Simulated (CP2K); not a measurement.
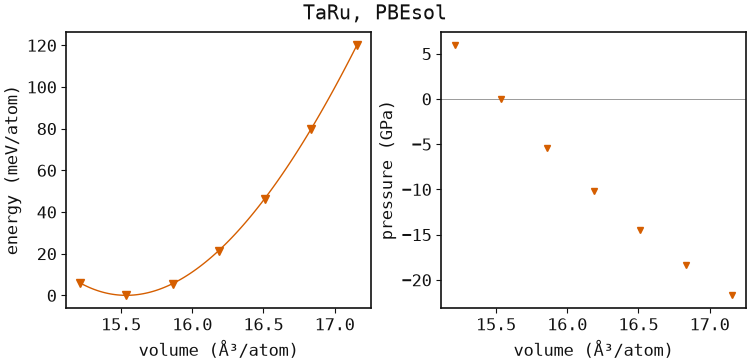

Method: DFT in Gaussian orbitals with a plane-wave density, no spin polarisation; energies at scaled volumes of the given cell, shape and fractions fixed, counted from the fit's minimum, third-order Birch-Murnaghan fit (CP2K 2026.2). Level: PBEsol.

- k mesh: 8×8×8
- occupations: Fermi–Dirac
- smearing width: 0.0259 eV
- potentials: GTH PBE with UZH TZVP basis
- density cutoff: 6123 eV
- program settings: ngrids 5, basis sets Ta TZVP-MOLOPT-PBE-GTH-q13, basis sets Ru TZVP-MOLOPT-PBE-GTH-q16, cutoff ry 450 Ry, rel cutoff ry 60 Ry

Cell as given: a = 3.187 Å, b = 3.187 Å, c = 3.187 Å, α = 90.00°, β = 90.00°, γ = 90.00°; 2 atoms.

**Figure.** Energy and pressure against volume for TaRu, space group Pm-3m (No. 221).

A third-order Birch–Murnaghan fit gives V0 = 15.54 Å³/atom, B0 = 273 GPa and B′ = 4.4. The energy is 6 meV/atom at volume 15.21 Å³/atom and 120 meV/atom at 17.16 Å³/atom; the lowest computed point is at volume 15.54 Å³/atom (0 meV/atom). The pressure falls from 5.96 GPa at volume 15.21 Å³/atom to −21.71 GPa at 17.16 Å³/atom, and changes sign near 15.54 Å³/atom.

Time and hardware: the PBEsol equation of state behind this (2 atoms in its input) took 11 min of wall time on one thread of Intel Xeon Platinum 8488C (Sapphire Rapids). The host was shared with other jobs.
